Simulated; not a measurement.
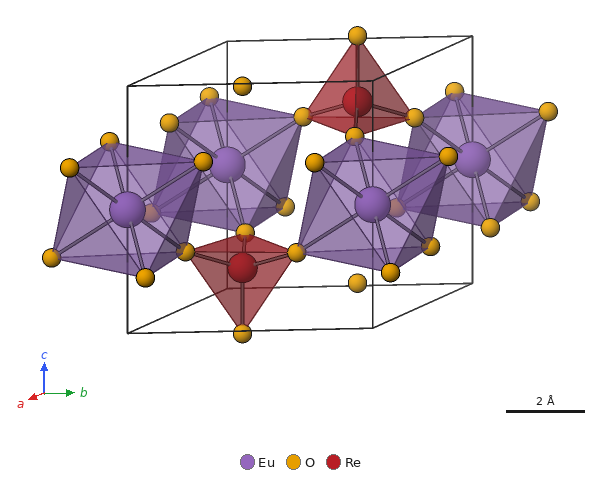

*The structure (polyhedral view of the cell of the calculation, seen slightly off an axis; polyhedra are completed across the faces of the cell). An atom can appear more than once, as a periodic image.*

**Run report: EuRe₂O₈, single-point calculation (part 1 of 2)**

EuRe₂O₈ (P-3, 11 atoms in the cell), computed with DFT PBEsol+U, scalar-relativistic, plane waves, PAW, Ueff = 6 eV on Eu f, spin-polarised.

The structure derives from a Materials Project entry. Figures and captions count atoms from 1; the log counts them from 0 in places.

## Input
```yaml
crystal:
  lattice:
    - [6.39353152, 0.0, 0.0]
    - [-3.19676576, 5.53696072, 0.0]
    - [0.0, 0.0, 6.54628503]
  atoms:
    - { symbol: Eu, position: [0.0, 0.0, 0.5], spin: 7.0 }
    - { symbol: O, position: [0.223111, 0.854661, 0.713007] }
    - { symbol: O, position: [0.145339, 0.36845, 0.713007] }
    - { symbol: O, position: [0.3333333333, 0.6666666667, 0.068106] }
    - { symbol: O, position: [0.36845, 0.223111, 0.286993] }
    - { symbol: O, position: [0.63155, 0.776889, 0.713007] }
    - { symbol: O, position: [0.6666666667, 0.3333333333, 0.931894] }
    - { symbol: O, position: [0.854661, 0.63155, 0.286993] }
    - { symbol: O, position: [0.776889, 0.145339, 0.286993] }
    - { symbol: Re, position: [0.3333333333, 0.6666666667, 0.802321] }
    - { symbol: Re, position: [0.6666666667, 0.3333333333, 0.197679] }
basis:
  ecutwfc: 420
kpoints:
  mp_grid: { grid: [3, 3, 4] }
hamiltonian:
  xc: pbesol
  hubbard: { sites: [{ species: Eu, l: f, u_eff: 6.0 }] }
scf:
  occupations: { method: gaussian, width: 0.1 }
  lower_state_search: "off"
output:
  forces: true
  stress: true
  eigenvalues: true
  populations: true
  hubbard: { sites: [{ species: Eu, l: f }] }
magnetization:
  spin_polarized: true
```

Hardware: 8 threads of Arm Neoverse V1, 24 GiB of memory available, shared host.

Run as:
```bash
dft run input.yaml --threads 8 --pin off --max-ram 14336MiB --backend cpu --events-out ev --progress --plain --runs-dir out
```

## The program's output
```
Eu: projections on atomic orbitals take those of the free atom [Kr 4d10] 4f7 5s2 5p6 5d0 6s2, of charge +0.00 (hamiltonian.pseudopotentials.projection_atoms); the dataset's partial waves leave at most 1.0e-3 of an orbital's norm unspanned inside its sphere
O: projections on atomic orbitals take those of the free atom [He] 2s2 2p4, of charge +0.00 (hamiltonian.pseudopotentials.projection_atoms); the dataset's partial waves leave at most 1.9e-8 of an orbital's norm unspanned inside its sphere
Re: projections on atomic orbitals take those of the free atom [Kr 4d10 4f14] 5s2 5p6 5d5 6s2, of charge +0.00 (hamiltonian.pseudopotentials.projection_atoms); the dataset's partial waves leave at most 7.1e-5 of an orbital's norm unspanned inside its sphere
Engine: dft, aarch64-unknown-linux-gnu
Pseudopotentials: kind: paw
Pseudopotential: Eu, paw, valence charge 17, recommended cutoff 420 eV (normal), Eu.paw
Pseudopotential: O, paw, valence charge 6, recommended cutoff 420 eV (normal), O.paw
Pseudopotential: Re, paw, valence charge 15, recommended cutoff 420 eV (normal), Re.paw
Functional definition: PBEsol
  exchange = pbesol_x
  correlation = pbesol_c
Crystal: 11 atoms, lattice volume = 231.743 Å³
Basis set: ecut = 420 eV, 4569 PW (Γ), exchange–correlation on 90×90×90 points (8 copies of the dense FFT grid, shifted against one another)
Bands: 62, of which v1, the nominal top of the filled ones, is band 48 counted from 1 (47 counted from 0)
Symmetry: 6 space group operations
Space group: P-3 (ITA 147), of the structure as read, at distance tolerance 6.1e-5 Å
Magnetic group: BNS 147.13 (UNI 1243), of the structure as read, at distance tolerance 6.1e-5 Å
k-points: 11 of 36
Non-local potential: Eu, projectors of the file, l = 0: 3, l = 1: 2, l = 2: 2, l = 3: 3
Non-local potential: O, projectors of the file, l = 0: 2, l = 1: 2, l = 2: 1
Non-local potential: Re, projectors of the file, l = 0: 3, l = 1: 2, l = 2: 2, l = 3: 1
PAW form: soft (Blöchl's): semilocal exchange-correlation on the pseudo side does not see the compensation charge
PAW frozen core: Eu, regenerated for the run's functional, and the local potential with it (the file was generated under x = pbe(κ = 0.804, μ = 0.2195149727645171), c = pbe(β = 0.06672455060314922))
PAW frozen core: O, regenerated for the run's functional, and the local potential with it (the file was generated under x = pbe(κ = 0.804, μ = 0.2195149727645171), c = pbe(β = 0.06672455060314922))
PAW frozen core: Re, regenerated for the run's functional, and the local potential with it (the file was generated under x = pbe(κ = 0.804, μ = 0.2195149727645171), c = pbe(β = 0.06672455060314922))
PAW one-centre angular grid: Eu, 590 points (default); XC on 64 Gauss nodes
PAW one-centre angular grid: O, 110 points (default); XC on 64 Gauss nodes
PAW one-centre angular grid: Re, 590 points (default); XC on 64 Gauss nodes
Initial density: superposition of atomic densities (chi_scale 0.1, normalization cell, long waves kept (reshape's long-wave potential 0.29 eV rms))
Starting moments: Σ|m| = 7 μB on 1 of 11 sites
Initial wavefunctions: pseudopotential atomic-orbital guess
Functional: x = pbesol(κ = 0.804, μ = 0.12345679012345678), c = pbesol(β = 0.046)
SCF iter   1: F=—  HF=-34631.204098 eV  |F-HF|=—  |Δ(HF+E_count)|=         —  Δρ=2.89e-1 (↑2.89e-1 ↓1.24e-1)  dr2=5.13e2  dr2_m=2.03e1  M=0.722 μB ∫|m|=0.826 μB  β_m=0.30  ethr=3.10e-3  ⟨swp⟩=6.4  Hψ=5238  notcnv=0  defer=9
preconditioner: auto → none  [metal: Δε(μ)=0.008 eV  Ē_g=12.359 eV  σ=0.100 eV  W_gap=0.04  n_scr=58 (ndim 8)  ℏωp=21.4 eV  f_vac=0.177  D(μ)=15.59/eV (n_scr^D=162)  sad-step TF]
SCF iter   2: F=—  HF=-34719.156290 eV  |F-HF|=—  |Δ(HF+E_count)|=    8.80e1  Δρ=3.89e-1 (↑2.46e-1 ↓3.89e-1)  dr2=9.22e2  dr2_m=1.36e1  M=0.435 μB ∫|m|=0.531 μB  β_m=0.30  ethr=3.10e-3  ⟨swp⟩=6.3  Hψ=5697  notcnv=0  defer=108
SCF iter   3: F=—  HF=-34623.715733 eV  |F-HF|=—  |Δ(HF+E_count)|=    9.54e1  Δρ=2.02e-1 (↑2.02e-1 ↓1.50e-1)  dr2=2.03e1  dr2_m=6.36e1  M=7.000 μB ∫|m|=7.098 μB  β_m=1.00  ethr=3.10e-3  ⟨swp⟩=5.9  Hψ=4144  notcnv=0  defer=151
SCF iter   4: F=—  HF=-34614.507171 eV  |F-HF|=—  |Δ(HF+E_count)|=    9.21e0  Δρ=5.30e-2 (↑5.30e-2 ↓1.96e-2)  dr2=4.55e0  dr2_m=1.82e0  M=7.000 μB ∫|m|=7.137 μB  β_m=1.00  ethr=3.10e-3  ⟨swp⟩=4.4  Hψ=3344  notcnv=0  defer=168
SCF iter   5: F=—  HF=-34620.017770 eV  |F-HF|=—  |Δ(HF+E_count)|=    5.51e0  Δρ=3.42e-2 (↑3.42e-2 ↓1.18e-2)  dr2=3.29e0  dr2_m=4.72e-1  M=7.000 μB ∫|m|=7.113 μB  β_m=0.30  ethr=3.10e-3  ⟨swp⟩=3.5  Hψ=2437  notcnv=0  defer=162
Mixer restart at iter 5: flushing history
spin-set hold released at iteration 5 (site moments contracting): the magnetisation degrees of freedom join the quasi-Newton model from the next iteration; the mixer history was flushed
SCF iter   6: F=—  HF=-34623.004788 eV  |F-HF|=—  |Δ(HF+E_count)|=    2.99e0  Δρ=1.18e-2 (↑1.18e-2 ↓6.19e-3)  dr2=3.16e-1  dr2_m=5.10e-2  M=7.000 μB ∫|m|=7.078 μB  β_m=0.47  ethr=3.10e-3  ⟨swp⟩=4.5  Hψ=2582  notcnv=0  defer=162
SCF iter   7: F=—  HF=-34626.661675 eV  |F-HF|=—  |Δ(HF+E_count)|=    3.66e0  Δρ=1.03e-2 (↑1.03e-2 ↓6.24e-3)  dr2=4.83e-1  dr2_m=2.31e-2  M=7.000 μB ∫|m|=7.090 μB  β_m=0.47  ethr=3.32e-4  ⟨swp⟩=2.4  Hψ=2624  notcnv=0  defer=158
SCF iter   8: F=—  HF=-34626.928899 eV  |F-HF|=—  |Δ(HF+E_count)|=   2.67e-1  Δρ=5.45e-3 (↑5.45e-3 ↓5.07e-3)  dr2=2.69e-1  dr2_m=9.06e-3  M=7.000 μB ∫|m|=7.081 μB  β_m=0.35  ethr=3.32e-4  ⟨swp⟩=3.0  Hψ=2598  notcnv=0  defer=158
SCF iter   9: F=—  HF=-34626.887453 eV  |F-HF|=—  |Δ(HF+E_count)|=   4.14e-2  Δρ=2.14e-3 (↑2.14e-3 ↓1.59e-3)  dr2=3.18e-3  dr2_m=6.87e-3  M=7.000 μB ∫|m|=7.083 μB  β_m=0.50  ethr=2.84e-4  ⟨swp⟩=2.0  Hψ=1893  notcnv=0  defer=158
SCF iter  10: F=—  HF=-34626.891648 eV  |F-HF|=—  |Δ(HF+E_count)|=   4.19e-3  Δρ=8.46e-4 (↑8.32e-4 ↓8.46e-4)  dr2=5.54e-3  dr2_m=2.04e-4  M=7.000 μB ∫|m|=7.090 μB  β_m=0.42  ethr=3.35e-6  ⟨swp⟩=2.5  Hψ=2175  notcnv=0  defer=156
SCF iter  11: F=—  HF=-34626.891196 eV  |F-HF|=—  |Δ(HF+E_count)|=   4.51e-4  Δρ=4.89e-4 (↑4.89e-4 ↓3.90e-4)  dr2=1.72e-3  dr2_m=6.15e-5  M=7.000 μB ∫|m|=7.091 μB  β_m=0.36  ethr=3.35e-6  ⟨swp⟩=2.0  Hψ=2005  notcnv=0  defer=156
SCF iter  12: F=—  HF=-34626.890908 eV  |F-HF|=—  |Δ(HF+E_count)|=   2.88e-4  Δρ=1.77e-4 (↑9.75e-5 ↓1.77e-4)  dr2=9.85e-5  dr2_m=2.41e-5  M=7.000 μB ∫|m|=7.090 μB  β_m=0.52  ethr=1.81e-6  ⟨swp⟩=2.0  Hψ=1714  notcnv=0  defer=156
SCF iter  13: F=—  HF=-34626.890712 eV  |F-HF|=—  |Δ(HF+E_count)|=   1.96e-4  Δρ=4.49e-5 (↑4.49e-5 ↓3.75e-5)  dr2=1.04e-5  dr2_m=1.02e-6  M=7.000 μB ∫|m|=7.091 μB  β_m=0.51  ethr=1.04e-7  ⟨swp⟩=2.2  Hψ=2034  notcnv=0  defer=156
SCF iter  14: F=—  HF=-34626.890711 eV  |F-HF|=—  |Δ(HF+E_count)|=   1.54e-6  Δρ=1.51e-5 (↑1.51e-5 ↓8.04e-6)  dr2=2.65e-7  dr2_m=2.41e-7  M=7.000 μB ∫|m|=7.091 μB  β_m=0.69  ethr=1.09e-8  ⟨swp⟩=2.5  Hψ=2162  notcnv=0  defer=156
SCF iter  15: F=-34626.890711 eV  HF=-34626.890711 eV  |F-HF|=6.50e-9  |Δ(HF+E_count)|=   3.33e-8  Δρ=4.13e-6 (↑2.53e-6 ↓4.13e-6)  dr2=1.28e-8  dr2_m=2.12e-8  M=7.000 μB ∫|m|=7.092 μB  ethr=1.05e-10  ⟨swp⟩=17.4  Hψ=8273  notcnv=0
SCF 1 converged in 15 iterations: F = -34626.890711 eV  dr2 = 1.28e-8
  greatest PAW one-centre occupation: 1.000 electrons in one spin orbital (limit 2), on the Eu atom at site 0 (counted from 0), in its partial waves of l = 0
```

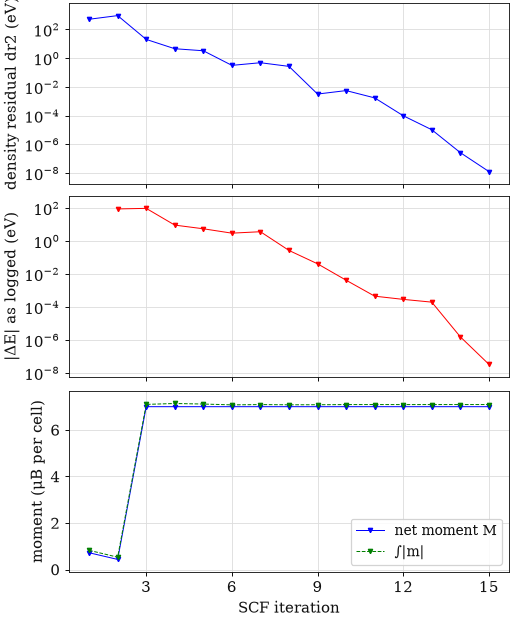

*Convergence of the self-consistent field: density residual dr2, size of the energy change and magnetic moment against the SCF iteration.*

The residual falls almost steadily, with no more than small rises. The net moment goes from 0.7 to 7.0 μB per cell.

```
SCF converged after 15 iterations
Magnetization: 7.0000 μB (51.0000 up, 44.0000 down)
Absolute magnetization: 7.0915 μB (∫|ρ↑−ρ↓|, with the PAW one-centre terms)
Spin contamination: 0.0057 ħ² per cell (⟨S²⟩ above its minimum at these occupations)
Per-site moments (μB) at R_I (Å): [(6.711691878041368, 1.024475579222563), (-0.007197005564995283, 0.7298060762117032), (-0.007197005564995231, 0.7298060762117036), (0.00314613062566029, 0.7177105512631522), (-0.007197005564995097, 0.729806076211704), (-0.00719700556499513, 0.7298060762117036), (0.0031461306256601756, 0.7177105512631519), (-0.007197005564995239, 0.7298060762117036), (-0.0071970055649952175, 0.7298060762117035), (0.009090306858697753, 0.7177105512631522), (0.00909030685869787, 0.7177105512631519)]
Free energy (F): -34626.890711 eV
Harris-Foulkes:  -34626.890711 eV  (|F-HF|=6.50e-9)
Internal energy: -34626.890711 eV  (E = F + TS)
E sigma→0 (E₀):  -34626.890711 eV
Fermi energy:    4.391084 eV
--- Per-component energies (eV) ---
  E_band       = -1194.412957
  E_kinetic    = 2798.851659
  E_local      = -10981.457990  (includes V_loc(G=0)·N_el)
  E_nonlocal   = 966.575424
  E_hartree    = 4189.543406
  E_xc         = -1545.898360
  E_vxc        = -1536.559827  (∫ρ·V_xc dr)
  E_hubbard    = 0.200180  (on-site DFT+U / exact-exchange correction)
  E_vhub       = -20.508388  (the Hubbard potential's part of the band-sum identity)
  E_paw        = -24566.620174  (= ΣΔE_a)
  E_vpaw       = -800.410965  (= ΣTr[D̂ρ^β])
  E_aug_tail   = 0.019062  (compensation charges beyond the density's cutoff)
  E_ewald      = -5489.439576
  E_core_change = 1.335657  (= ΣΔE_core)
  E_smearing   = -0.000000  (= −TS)
  E_closure    = -0.000000  (closes the sum)
  Σ components = -34626.890711   (vs F -34626.890711, Δ=0.00e0)
```

The PBEsol+U single point behind this (11 atoms in its input) took 6.5 s (wall time) on 8 threads of Arm Neoverse V1. The machine was shared, so the time is rough. The program was a development build.
